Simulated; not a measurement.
# Run report: C₅H₁₅AsSi, single-point calculation

System: C₅H₁₅AsSi.
Method: RKS PBE0-D4/def2-TZVPP.

The geometry comes from this level: PBE0-D4/def2-TZVP.

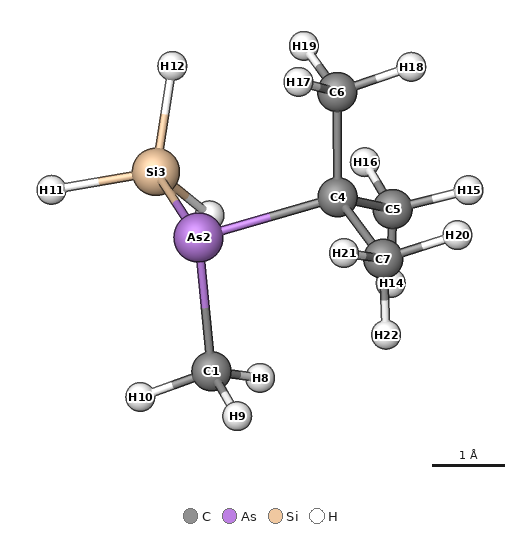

**Figure 1.** The input geometry (ball-and-stick view, seen at a tilt; atoms are numbered from 1 in the order of the input).

## Input file
```yaml
crystal:
  periodic: [false, false, false]
  atoms:
    - {symbol: C, position_ang: [1.815374, -0.291432, -1.546984]}
    - {symbol: As, position_ang: [1.400545, -0.027558, 0.365984]}
    - {symbol: Si, position_ang: [0.962842, -2.300812, 0.823265]}
    - {symbol: C, position_ang: [-0.480034, 0.687235, 0.255234]}
    - {symbol: C, position_ang: [-1.442437, -0.213583, -0.498439]}
    - {symbol: C, position_ang: [-0.947610, 0.871730, 1.692415]}
    - {symbol: C, position_ang: [-0.383261, 2.041535, -0.435205]}
    - {symbol: H, position_ang: [1.027278, -0.819474, -2.083968]}
    - {symbol: H, position_ang: [1.984905, 0.681938, -2.008052]}
    - {symbol: H, position_ang: [2.739643, -0.866516, -1.618202]}
    - {symbol: H, position_ang: [2.267894, -2.987982, 1.022512]}
    - {symbol: H, position_ang: [0.166463, -2.439201, 2.073342]}
    - {symbol: H, position_ang: [0.240213, -2.998129, -0.278110]}
    - {symbol: H, position_ang: [-1.105720, -0.417135, -1.517400]}
    - {symbol: H, position_ang: [-2.424435, 0.269940, -0.570632]}
    - {symbol: H, position_ang: [-1.588476, -1.171250, 0.007151]}
    - {symbol: H, position_ang: [-0.273659, 1.524487, 2.253047]}
    - {symbol: H, position_ang: [-1.944299, 1.327428, 1.705780]}
    - {symbol: H, position_ang: [-1.013445, -0.081672, 2.223145]}
    - {symbol: H, position_ang: [-1.364041, 2.531213, -0.432541]}
    - {symbol: H, position_ang: [0.322062, 2.704097, 0.073452]}
    - {symbol: H, position_ang: [-0.069202, 1.945041, -1.477394]}
basis:
  gaussian: {orbitals: def2-TZVPP}
hamiltonian: {xc: pbe0, dispersion: d4}
output: {orbitals: {seedname: orbitals}}
```

Command:
```bash
dft run in.yaml --threads 5 --pin off --events-out ev --progress --plain --max-ram 66560MiB --backend cuda --devices 0, --max-vram 37GiB
```

## The program's output
```
Functional definition: PBE0
  name "PBE0"
  cite "Adamo & Barone, J. Chem. Phys. 110, 6158 (1999) doi:10.1063/1.478522"
  cite "Perdew, Burke & Ernzerhof, Phys. Rev. Lett. 77, 3865 (1996) doi:10.1103/PhysRevLett.77.3865"
  parent pbe
  parameter a = 0.25
  parameter kappa = 0.804
  parameter beta = 0.06672455060314922
  exchange = (1 - a)*pbe_x(kappa = kappa, mu = beta*pi^2/3) + a*exact_x
  correlation = pbe_c(beta = beta)
2499 factors; their error is unknown
mean field evaluation 1: about -74117.3945 eV, gradient 8.4e1 eV
mean field evaluation 2: about -74102.4889 eV, gradient 1.1e2 eV
mean field evaluation 4: about -74133.6642 eV, gradient 7.1e0 eV
mean field evaluation 8: about -74133.7733 eV, gradient 5.4e-1 eV
mean field evaluation 16: about -74134.0075 eV, gradient 5.2e-4 eV
mean field -74134.00751382 eV, -2724.3745262979 hartree, gradient 5.5e-5 eV, S^2 0.000000; 0 other end points of the search recorded, 0 dependent functions left out
reference -74134.00755685 eV, -2724.3745278791 hartree; 46, 46 occupied and 409, 409 virtual orbitals, 2499 factors
Total energy: -74134.57296907 eV, -2724.3953063948 hartree
```

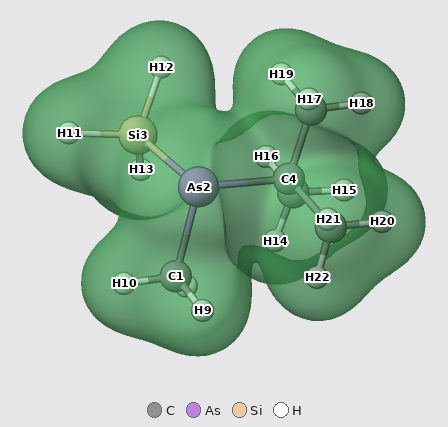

**Figure 2.** Isosurface of the total electron density at 0.05 e/Å³ (green), seen at a tilt. At this value the surface is in one piece. On the grid the lowest density along these lines, outside the cores, is 1.7 e/Å³ (C–C, 1.52 Å), 0.89 e/Å³ (C–As, 1.98 Å), 0.63 e/Å³ (Si–As, 2.36 Å) and 1.9 e/Å³ (C–H, 1.09 Å).

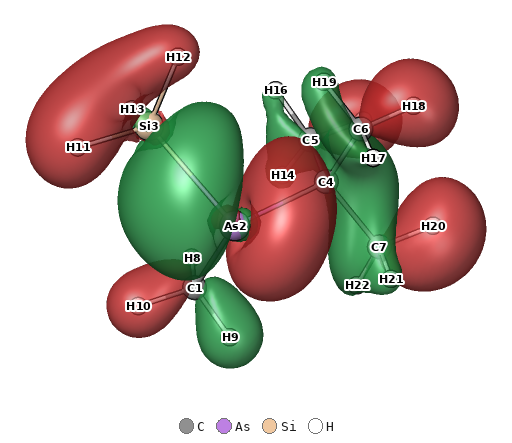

**Figure 3.** The HOMO−1 at ±0.06 Å⁻³ᐟ² (green and red are the two phases), seen at a tilt. It lies mainly on As2 (30 %), Si3 (20 %) and C4 (20 %). Its energy is −7.77 eV.

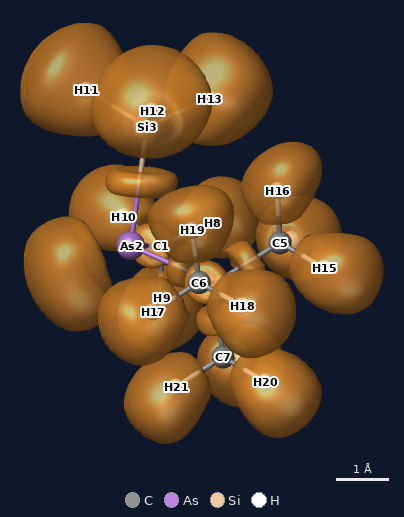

**Figure 4.** Isosurface of the electron localisation function at 0.8 (orange), seen at an oblique angle. Only the valence region is drawn (cores and ρ < 0.01 e/Å³ removed). Profiles from the grid: C–C (1.52 Å): the ELF peaks at about 0.95 between the atoms, as expected for localised, shared-pair bonding.

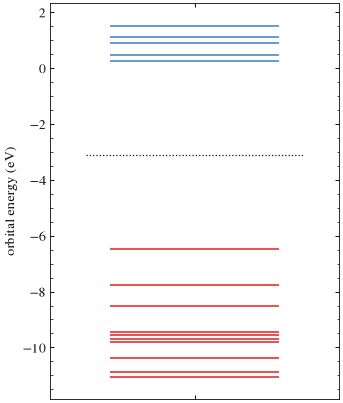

**Figure 5.** Orbital energies near the frontier; the dotted line parts filled from empty levels, and levels within 0.02 eV of each other stand side by side. Highest filled −6.48 eV, lowest empty 0.26 eV, 6.74 eV apart.

## Results in brief

- outcome: converged
- total energy: −74134.5730 eV
- mean-field energy: −74134.0076 eV
- dispersion energy: −0.5654 eV
- SCF solution under orbital rotations: stable
- HOMO: −6.48 eV
- LUMO: 0.26 eV
- hardware: 5 CPU threads and a GPU, shared host
- wall time: 10 s (CPU time 5.7 s; the host was busy)
- peak memory: 0.93 GiB

Hardware used: one NVIDIA H100 GPU, with 5 threads of AMD EPYC 7R13. The machine and GPU were shared with other jobs. The program was a development build.
